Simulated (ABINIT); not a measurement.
# KI (Pm-3m): G0W0 in ABINIT against the plane-wave cutoff, part 2 of 2

How does the gap of KI (Pm-3m) converge in the plane-wave cutoff?

ABINIT 10.8.3; LDA and many-body steps on it, plane waves. Known limits of the many-body steps: not at the basis limit; no spin-orbit coupling; coarse k mesh.

So far. Step 5 (Empty states on the mesh, 2×2×2 mesh, 44 bands): On this mesh the gap is 2.984 eV. Step 6 (Screening, 2×2×2 mesh, 40 bands, screening to 106.1 eV): Local fields lower ε∞ by 17 %. On a Γ-centred mesh this coarse the value itself is usually too large, while a short band sum pulls it down.

## (8) Screening, 2×2×2 mesh, 40 bands, screening to 106.1 eV

This step: RPA screening on LDA, plane waves, norm-conserving pseudopotentials.

run.abi reads:

```
acell 3*1.0 Angstrom
rprim 
  4.291196660000 0.000000000000 0.000000000000
  0.000000000000 4.291196660000 0.000000000000
  0.000000000000 0.000000000000 4.291196660000
ntypat 2
znucl 19 53
natom 2
typat 1 2
xred 
  0.000000000000 0.000000000000 0.000000000000
  0.500000000000 0.500000000000 0.500000000000
pp_dirpath "pseudos"
pseudos "K.upf, I.upf"
ecut 26
ngkpt 2 2 2
nshiftk 1
shiftk 0 0 0
kptopt 1
chksymbreak 0
istwfk *1
occopt 1
irdwfk 1
optdriver 3
nband 40
ecuteps 3.9
inclvkb 2
awtr 1
symchi 1
indata_prefix "in"
outdata_prefix "out"
tmpdata_prefix "tmp"
```

On the command line:

```
> OMP_NUM_THREADS=1 mpirun -n 4 abinit run.abi > log
```

Numbers of over 12 decimals in the logs are rounded to 6 here.

Output:

```text
.Version 10.8.3 of ABINIT. v10.8.2 released Aug 2026.

 Symmetries : space group Pm -3 m (#221); Bravais cP (primitive cubic)
[... echo of the input left out ...]
== DATASET  1 ==================================================================
-   mpi_nproc: 4, omp_nthreads: 1 (-1 if OMP is not activated)

--- !DatasetInfo
iteration_state: {dtset: 1, }
dimensions: {natom: 2, nkpt: 4, mband: 40, nsppol: 1, nspinor: 1, nspden: 1, mpw: 3407, }
cutoff_energies: {ecut:  26.0, pawecutdg:  -1.0, }
electrons: {nelect:   1.60000000E+01, charge:   0.00000000E+00, occopt:   1.00000000E+00, tsmear:   1.00000000E-02, }

 SCREENING: Calculation of the susceptibility and dielectric matrices

 Based on a program developped by R.W. Godby, V. Olevano, G. Onida, and L. Reining.
 Incorporated in ABINIT by V. Olevano, G.-M. Rignanese, and M. Torrent.
.Using double precision arithmetic ; gwpc =  8

[... cell and pseudopotentials left out ...]
--------------------------------------------------------------------------------

 ==== K-mesh for the wavefunctions ====
 Number of points in the irreducible wedge :     4
[... list of points left out ...]
 Together with 48 symmetry operations and time-reversal symmetry
 yields     8 points in the full Brillouin Zone.

 ==== Q-mesh for the screening function ====
 Number of points in the irreducible wedge :     4
[... list of points left out ...]
 Together with 48 symmetry operations and time-reversal symmetry
 yields     8 points in the full Brillouin Zone.

 setmesh: FFT mesh size selected  =    25x   25x   25
          total number of points  =        15625

 vcoul_init : cutoff-mode = AUXILIARY_FUNCTION
 q-points for optical limit:   1
     1)      0.000010    0.000020    0.000030

- screening: taking advantage of time-reversal symmetry
- Maximum band index for partially occupied states nbvw = 8
- Remaining bands to be divided among processors   nbcw = 32
- Number of bands treated by each node ~8

 Number of electrons calculated from density =   16.0000; Expected =   16.0000
 average of density, n =  0.030005
 r_s =    1.9964
 omega_plasma =   16.7090 [eV]

 calculating chi0 at frequencies [eV] :
  1    0.000000E+00    0.000000E+00
  2    0.000000E+00    1.670897E+01

--------------------------------------------------------------------------------
  q-point number  1        q = ( 0.000000, 0.000000, 0.000000) [r.l.u.]
--------------------------------------------------------------------------------
[... chi0 elements left out ...]
 For q-point:  0.000010 0.000020 0.000030
  dielectric constant =   4.7904
  dielectric constant without local fields =   5.7401

  Average fulfillment of the sum rule on Im[epsilon] for q-point    1 :     55.92  [%]
[... wings left out ...]
  q-point number  2        q = ( 0.500000, 0.000000, 0.000000) [r.l.u.]
--------------------------------------------------------------------------------
[... chi0 elements left out ...]
  Average fulfillment of the sum rule on Im[epsilon] for q-point    2 :     69.53  [%]

 [... 2 further q-points ...]
```

Run time: 2.9 s. Hardware: 4 MPI ranks of Arm Neoverse V1, shared host; peak memory 0.1 GiB.

Numbers from this step:

| Property | Result |
| --- | --- |
| ε∞ with local fields, on this mesh, along the program's q direction | 4.790 |
| the same without local fields | 5.740 |
| plasma frequency | 16.71 eV |
| plane waves in the screening matrix | 179 |

## (9) 26 Ha

The self-energy is evaluated for the states that the input lists, and the levels follow from it, in one-shot runs by the linearised quasiparticle equation.

This step: G0W0 on LDA, plane waves, norm-conserving pseudopotentials.

Edit run.abi of step 8 so:

```diff
@@ -23,8 +23,17 @@
 irdwfk 1
-optdriver 3
+optdriver 4
 nband 40
+gwcalctyp 0
+ecutsigx 26
+symsigma 1
+nkptgw 2
+kptgw 
+  0.5000000000 0.5000000000 0.0000000000
+  0.0000000000 0.0000000000 0.0000000000
+bdgw 
+  6 10
+  6 11
 ecuteps 3.9
-inclvkb 2
-awtr 1
-symchi 1
+irdscr 1
+ppmodel 1
 indata_prefix "in"
```

Output:

```text
.Version 10.8.3 of ABINIT. v10.8.2 released Aug 2026.

 Symmetries : space group Pm -3 m (#221); Bravais cP (primitive cubic)
[... echo of the input left out ...]
== DATASET  1 ==================================================================
-   mpi_nproc: 4, omp_nthreads: 1 (-1 if OMP is not activated)

--- !DatasetInfo
iteration_state: {dtset: 1, }
dimensions: {natom: 2, nkpt: 4, mband: 40, nsppol: 1, nspinor: 1, nspden: 1, mpw: 3407, }
cutoff_energies: {ecut:  26.0, pawecutdg:  -1.0, }
electrons: {nelect:   1.60000000E+01, charge:   0.00000000E+00, occopt:   1.00000000E+00, tsmear:   1.00000000E-02, }

 SIGMA: Calculation of the GW corrections

 Based on a program developped by R.W. Godby, V. Olevano, G. Onida, and L. Reining.
 Incorporated in ABINIT by V. Olevano, G.-M. Rignanese, and M. Torrent.
.Using double precision arithmetic ; gwpc =  8

[... cell and pseudopotentials left out ...]
--------------------------------------------------------------------------------

 ==== K-mesh for the wavefunctions ====
 Number of points in the irreducible wedge :     4
[... list of points left out ...]
 Together with 48 symmetry operations and time-reversal symmetry
 yields     8 points in the full Brillouin Zone.

 ==== Q-mesh for screening function ====
 Number of points in the irreducible wedge :     4
[... list of points left out ...]
 Together with 48 symmetry operations and time-reversal symmetry
 yields     8 points in the full Brillouin Zone.

 vcoul_init : cutoff-mode = AUXILIARY_FUNCTION
 q-points for optical limit:   1
     1)      0.000010    0.000020    0.000030
 setmesh: FFT mesh size selected  =    40x   40x   40
          total number of points  =        64000

 Number of electrons calculated from density =   16.0000; Expected =   16.0000
[...]
number of omega for Sigma on real axis              0
 max omega for Sigma on real axis  [eV]           0.00
 zcut for avoiding poles [eV]                     0.10

 EPSILON^-1 parameters (SCR file):
 dimension of the eps^-1 matrix on file            179
 dimension of the eps^-1 matrix used               179
 number of plane-waves for wavefunctions          3407
 number of bands                                    40
 number of q-points in IBZ                           4
 number of frequencies                               2
 number of real frequencies                          1
 number of imag frequencies                          1

 matrix elements of self-energy operator (all in [eV])

 Perturbative Calculation

--- !SelfEnergy_ee
iteration_state: {dtset: 1, }
kpoint     : [   0.500,    0.500,    0.000, ]
spin       : 1
KS_gap     :    3.663
QP_gap     :    5.451
Delta_QP_KS:    1.787
data: !SigmaeeData |
     Band     E0 <VxcDFT>   SigX SigC(E0)      Z dSigC/dE  Sig(E)    E-E0       E
        6  -0.428 -10.326 -13.513   2.184   0.801  -0.248 -11.130  -0.804  -1.232
        7  -0.428 -10.326 -13.513   2.184   0.801  -0.248 -11.130  -0.804  -1.232
        8   1.314 -11.348 -14.379   2.268   0.806  -0.240 -11.964  -0.615   0.698
[...]
--- !SelfEnergy_ee
iteration_state: {dtset: 1, }
kpoint     : [   0.000,    0.000,    0.000, ]
spin       : 1
KS_gap     :    3.353
QP_gap     :    5.208
Delta_QP_KS:    1.855
data: !SigmaeeData |
     Band     E0 <VxcDFT>   SigX SigC(E0)      Z dSigC/dE  Sig(E)    E-E0       E
[...]
10   5.879  -7.793  -3.162  -2.961   0.833  -0.201  -6.402   1.391   7.270
       11   5.879  -7.793  -3.162  -2.961   0.833  -0.201  -6.402   1.391   7.270

== END DATASET(S) ==============================================================
================================================================================

 -outvars: echo values of variables after computation  --------
           etotal      0.0000000000E+00
            nband          40
             nkpt           4
          spgroup         221
 [... the other variables as echoed above ...]

 Calculation completed.
```

It took 3.5 s on 4 MPI ranks; peak memory 0.46 GiB.

This step gave:

| Item | Value |
| --- | --- |
| G0W0 gap on the points computed | 4.790 eV |
| starting gap on the mesh | 2.985 eV |
| k of the valence top | 0.5, 0.5, 0 |
| k of the conduction bottom | 0, 0, 0 |
| Z at the valence top | 0.806 |
| Z at the conduction bottom | 0.835 |
| least direct G0W0 gap on the computed points | 5.208 eV |

The gap on the mesh goes from 2.98 eV to 4.79 eV, a correction of +1.81 eV.

## (10) Screening, 2×2×2 mesh, 40 bands, screening to 106.1 eV

This step: RPA screening on LDA, plane waves, norm-conserving pseudopotentials.

Edit run.abi of step 9 so:

```diff
@@ -14,3 +14,3 @@
 pseudos "K.upf, I.upf"
-ecut 26
+ecut 32
 ngkpt 2 2 2
@@ -23,17 +23,8 @@
 irdwfk 1
-optdriver 4
+optdriver 3
 nband 40
-gwcalctyp 0
-ecutsigx 26
-symsigma 1
-nkptgw 2
-kptgw 
-  0.5000000000 0.5000000000 0.0000000000
-  0.0000000000 0.0000000000 0.0000000000
-bdgw 
-  6 10
-  6 11
 ecuteps 3.9
-irdscr 1
-ppmodel 1
+inclvkb 2
+awtr 1
+symchi 1
 indata_prefix "in"
```

Output:

```text
.Version 10.8.3 of ABINIT. v10.8.2 released Aug 2026.

 Symmetries : space group Pm -3 m (#221); Bravais cP (primitive cubic)
[... echo of the input left out ...]
== DATASET  1 ==================================================================
-   mpi_nproc: 4, omp_nthreads: 1 (-1 if OMP is not activated)

--- !DatasetInfo
iteration_state: {dtset: 1, }
dimensions: {natom: 2, nkpt: 4, mband: 40, nsppol: 1, nspinor: 1, nspden: 1, mpw: 4636, }
cutoff_energies: {ecut:  32.0, pawecutdg:  -1.0, }
[...]
--------------------------------------------------------------------------------
[... chi0 elements left out ...]
 For q-point:  0.000010 0.000020 0.000030
  dielectric constant =   4.7922
  dielectric constant without local fields =   5.7419

  Average fulfillment of the sum rule on Im[epsilon] for q-point    1 :     55.87  [%]
[... wings left out ...]
  q-point number  2        q = ( 0.500000, 0.000000, 0.000000) [r.l.u.]
--------------------------------------------------------------------------------
[... chi0 elements left out ...]
  Average fulfillment of the sum rule on Im[epsilon] for q-point    2 :     69.49  [%]

 [... 2 further q-points ...]
```

Run time: 3.3 s. Hardware: 4 MPI ranks; peak memory 0.44 GiB.

This step gave:

| Property | Result |
| --- | --- |
| ε∞ with local fields, on this mesh, along the program's q direction | 4.792 |
| the same without local fields | 5.742 |
| plasma frequency | 16.71 eV |
| plane waves in the screening matrix | 179 |

## (11) 32 Ha

This step: G0W0 on LDA, plane waves, norm-conserving pseudopotentials.

Edit run.abi of step 10 so:

```diff
@@ -23,8 +23,17 @@
 irdwfk 1
-optdriver 3
+optdriver 4
 nband 40
+gwcalctyp 0
+ecutsigx 32
+symsigma 1
+nkptgw 2
+kptgw 
+  0.5000000000 0.5000000000 0.0000000000
+  0.0000000000 0.0000000000 0.0000000000
+bdgw 
+  6 10
+  6 11
 ecuteps 3.9
-inclvkb 2
-awtr 1
-symchi 1
+irdscr 1
+ppmodel 1
 indata_prefix "in"
```

Output:

```text
.Version 10.8.3 of ABINIT. v10.8.2 released Aug 2026.

 Symmetries : space group Pm -3 m (#221); Bravais cP (primitive cubic)
[... echo of the input left out ...]
== DATASET  1 ==================================================================
-   mpi_nproc: 4, omp_nthreads: 1 (-1 if OMP is not activated)

--- !DatasetInfo
iteration_state: {dtset: 1, }
dimensions: {natom: 2, nkpt: 4, mband: 40, nsppol: 1, nspinor: 1, nspden: 1, mpw: 4636, }
cutoff_energies: {ecut:  32.0, pawecutdg:  -1.0, }
[...]
Band     E0 <VxcDFT>   SigX SigC(E0)      Z dSigC/dE  Sig(E)    E-E0       E
[...]
10   5.876  -7.801  -3.166  -2.962   0.833  -0.201  -6.408   1.393   7.269
       11   5.876  -7.801  -3.166  -2.962   0.833  -0.201  -6.408   1.393   7.269

== END DATASET(S) ==============================================================
================================================================================

 -outvars: echo values of variables after computation  --------
           etotal      0.0000000000E+00
            nband          40
             nkpt           4
          spgroup         221
 [... the other variables as echoed above ...]

 Calculation completed.
```

Elapsed: 3.7 s, on 4 MPI ranks; peak memory 0.55 GiB; 14 s of CPU time.

Numbers from this step:

```
G0W0 gap on the points computed              : 4.788 eV
starting gap on the mesh                     : 2.984 eV
k of the valence top                         : 0.5, 0.5, 0
k of the conduction bottom                   : 0, 0, 0
least direct G0W0 gap on the computed points : 5.206 eV
```

Against the run before, the gap moves by −0.002 eV.

## (12) Screening, 2×2×2 mesh, 40 bands, screening to 106.1 eV

This step: RPA screening on LDA, plane waves, norm-conserving pseudopotentials.

Edit run.abi of step 11 so:

```diff
@@ -14,3 +14,3 @@
 pseudos "K.upf, I.upf"
-ecut 32
+ecut 40
 ngkpt 2 2 2
@@ -23,17 +23,8 @@
 irdwfk 1
-optdriver 4
+optdriver 3
 nband 40
-gwcalctyp 0
-ecutsigx 32
-symsigma 1
-nkptgw 2
-kptgw 
-  0.5000000000 0.5000000000 0.0000000000
-  0.0000000000 0.0000000000 0.0000000000
-bdgw 
-  6 10
-  6 11
 ecuteps 3.9
-irdscr 1
-ppmodel 1
+inclvkb 2
+awtr 1
+symchi 1
 indata_prefix "in"
```

Output:

```text
.Version 10.8.3 of ABINIT. v10.8.2 released Aug 2026.

 Symmetries : space group Pm -3 m (#221); Bravais cP (primitive cubic)
[... echo of the input left out ...]
== DATASET  1 ==================================================================
-   mpi_nproc: 4, omp_nthreads: 1 (-1 if OMP is not activated)

--- !DatasetInfo
iteration_state: {dtset: 1, }
dimensions: {natom: 2, nkpt: 4, mband: 40, nsppol: 1, nspinor: 1, nspden: 1, mpw: 6488, }
cutoff_energies: {ecut:  40.0, pawecutdg:  -1.0, }
[...]
--------------------------------------------------------------------------------
[... chi0 elements left out ...]
 For q-point:  0.000010 0.000020 0.000030
  dielectric constant =   4.7923
  dielectric constant without local fields =   5.7421

  Average fulfillment of the sum rule on Im[epsilon] for q-point    1 :     55.87  [%]
[... wings left out ...]
  q-point number  2        q = ( 0.500000, 0.000000, 0.000000) [r.l.u.]
--------------------------------------------------------------------------------
[... chi0 elements left out ...]
  Average fulfillment of the sum rule on Im[epsilon] for q-point    2 :     69.48  [%]

 [... 2 further q-points ...]
```

Wall time 3.8 s (4 MPI ranks); peak memory 0.49 GiB; 15 s of CPU time.

This step gave:

```yaml
eps_infinity_with_local_fields_on_this_mesh_along_the_program_s_q_direction: 4.792
the_same_without_local_fields: 5.742
plasma_frequency: 16.71 eV
plane_waves_in_the_screening_matrix: 179
```

## (13) 40 Ha

This step: G0W0 on LDA, plane waves, norm-conserving pseudopotentials.

Edit run.abi of step 12 so:

```diff
@@ -23,8 +23,17 @@
 irdwfk 1
-optdriver 3
+optdriver 4
 nband 40
+gwcalctyp 0
+ecutsigx 40
+symsigma 1
+nkptgw 2
+kptgw 
+  0.5000000000 0.5000000000 0.0000000000
+  0.0000000000 0.0000000000 0.0000000000
+bdgw 
+  6 10
+  6 11
 ecuteps 3.9
-inclvkb 2
-awtr 1
-symchi 1
+irdscr 1
+ppmodel 1
 indata_prefix "in"
```

Output:

```text
.Version 10.8.3 of ABINIT. v10.8.2 released Aug 2026.

 Symmetries : space group Pm -3 m (#221); Bravais cP (primitive cubic)
[... echo of the input left out ...]
== DATASET  1 ==================================================================
-   mpi_nproc: 4, omp_nthreads: 1 (-1 if OMP is not activated)

--- !DatasetInfo
iteration_state: {dtset: 1, }
dimensions: {natom: 2, nkpt: 4, mband: 40, nsppol: 1, nspinor: 1, nspden: 1, mpw: 6488, }
cutoff_energies: {ecut:  40.0, pawecutdg:  -1.0, }
[...]
Band     E0 <VxcDFT>   SigX SigC(E0)      Z dSigC/dE  Sig(E)    E-E0       E
[...]
10   5.875  -7.801  -3.166  -2.962   0.833  -0.201  -6.408   1.393   7.269
       11   5.875  -7.801  -3.166  -2.962   0.833  -0.201  -6.408   1.393   7.269

== END DATASET(S) ==============================================================
================================================================================

 -outvars: echo values of variables after computation  --------
           etotal      0.0000000000E+00
            nband          40
             nkpt           4
          spgroup         221
 [... the other variables as echoed above ...]

 Calculation completed.
```

The job ended after 4.1 s (4 MPI ranks; peak memory 0.63 GiB).

This step gave:

* G0W0 gap on the points computed: 4.788 eV
* starting gap on the mesh: 2.984 eV
* k of the valence top: 0.5, 0.5, 0
* k of the conduction bottom: 0, 0, 0
* least direct G0W0 gap on the computed points: 5.207 eV

Against the run before, the gap moves by +0.000 eV.

## (14) Side by side

Times are wall times on 4 MPI ranks of Arm Neoverse V1, shared host, good to a factor of about two. A run's time includes the screening step that it read.

```
  run   mesh  bands  screening cutoff (eV)  DFT gap (eV)  gap on the mesh (eV)  direct (eV)  ε∞ used   time
19 Ha  2×2×2     40                  106.1         3.001                 4.814        5.232     4.76    6 s
26 Ha  2×2×2     40                  106.1         2.985                 4.790        5.208     4.79  6.4 s
32 Ha  2×2×2     40                  106.1         2.984                 4.788        5.206     4.79    7 s
40 Ha  2×2×2     40                  106.1         2.984                 4.788        5.207     4.79  7.8 s
```

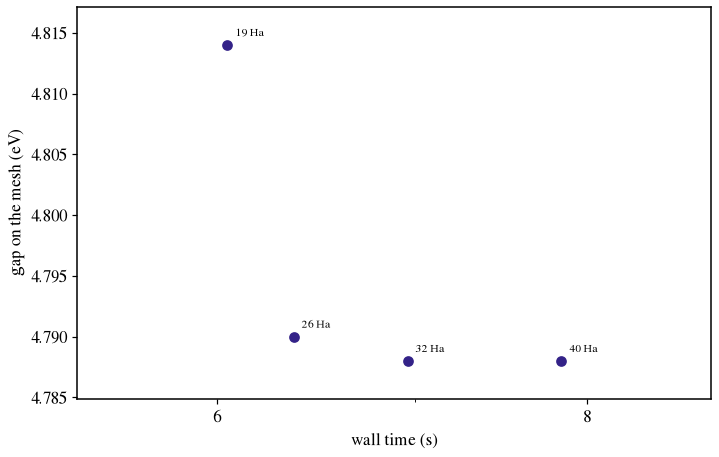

Result against wall time.

## (15) Summary of results

| Item | Value |
| --- | --- |
| 19 Ha | 4.814 eV |
| 26 Ha | 4.790 eV |
| 32 Ha | 4.788 eV |
| 40 Ha | 4.788 eV |
| known limits | not at the basis limit; no spin-orbit coupling; coarse k mesh |

What this shows: The setting moved: plane-wave cutoff. From 19 Ha to 40 Ha the gap moves by −0.03 eV. It holds to 0.03 eV from 19 Ha on. Bands and screening cutoff are coupled, so a series along one setting does not show full convergence. Bands and cutoff are finite, so the gap is not at the basis limit. The miss can reach some tenths of an eV and take either sign; the mesh is an error of its own. In the G0W0 runs levels were corrected at 2 k points alone, so a gap called «on the mesh» is the least over those, and an edge elsewhere would be missed. The 2×2×2 mesh is coarse for this cell, which bears on the long-range parts of exchange and screening. The many-body steps are scalar-relativistic: spin-orbit coupling is not in them.

[Paths, hosts, dates, memory and timing lines, banners, echoed tables and standing remarks are left out of the program output.]

[Logs are printed without paths, hosts, clocks, repeated set-up lines and the standing remarks that a program may print on its own settings, such as how far it seeks lower states.]

[Runs of the session that timed out or met a known fault of the program may be left out.]

[Hosts, paths, dates, database ids (printed as entryN), source tags and the programs' standing remarks are cut or masked in the printed files.]

[G0W0 gaps are taken among the corrected bands and points alone; a level outside them can change the order at an edge.]

[Where the unnamed code stands beside ABINIT at settings called matched, ABINIT's density can come from a denser mesh and the files from another edition; pairs whose starting gaps differed by over 0.03 eV were left out, so agreement reads better than it is.]
